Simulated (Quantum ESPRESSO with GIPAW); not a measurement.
# CO₂: ¹³C shift tensor and powder pattern

CO₂ in the orthorhombic space group Cmce. GIPAW with LDA, as programmed for Quantum ESPRESSO, gave the shielding tensors, after the atoms had been relaxed in the given cell. Shifts (zero: tetramethylsilane) follow from the shieldings by a line fitted to 5 measured values of other solids, which scatter about it by 0.6 ppm. The plot shows what the C site would give in a powder that doesn't spin, from the shielding tensor alone; couplings to other nuclei are left out, and 4.9 ppm of broadening is added.

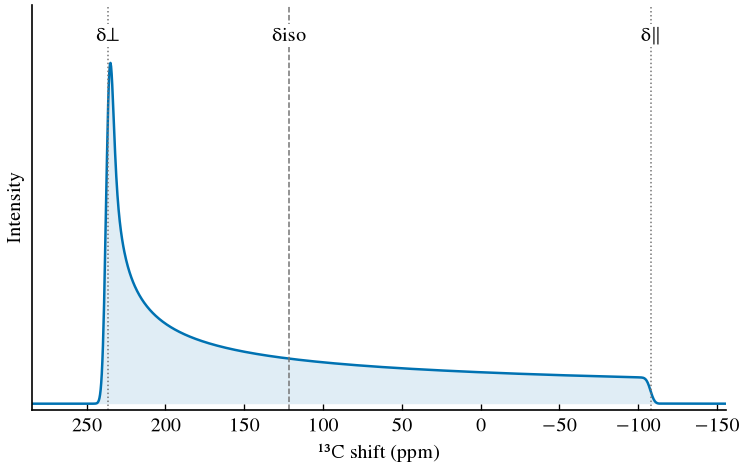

Each C atom has two O at 1.16 Å. Two of the three principal shifts coincide, so the pattern has one high edge at δ⊥ = 236.5 ppm, where the field lies across the unique axis, and runs out at δ∥ = −107.8 ppm, where it lies along it. Far more crystallites have the axis across the field than along it, which is why the edge at δ⊥ is the high one. The span is 344.4 ppm and the skew 1.00; the mean of the three, 121.7 ppm, is where the line stands under fast magic-angle spinning. CO₂ is solid only when cold or compressed.

Values given without a source come from calculations.

Wall times in the study that this comes from, which may hold more runs than are used here (LDA, CO2, 6 atoms, k-mesh 5×5×3, cutoff 55 Ry), all on 2 MPI ranks of Arm Neoverse V2, shared host:

| program | run | wall time |
| --- | --- | --- |
| Quantum ESPRESSO's pw.x | SCF | 44 s |
| Quantum ESPRESSO's gipaw.x | NMR shieldings | 3.4 min |

Each time is that of one step. Some steps read the files of earlier runs, which need not all be listed here.

[This study's Quantum ESPRESSO runs used a patched development version (8.0dev).]
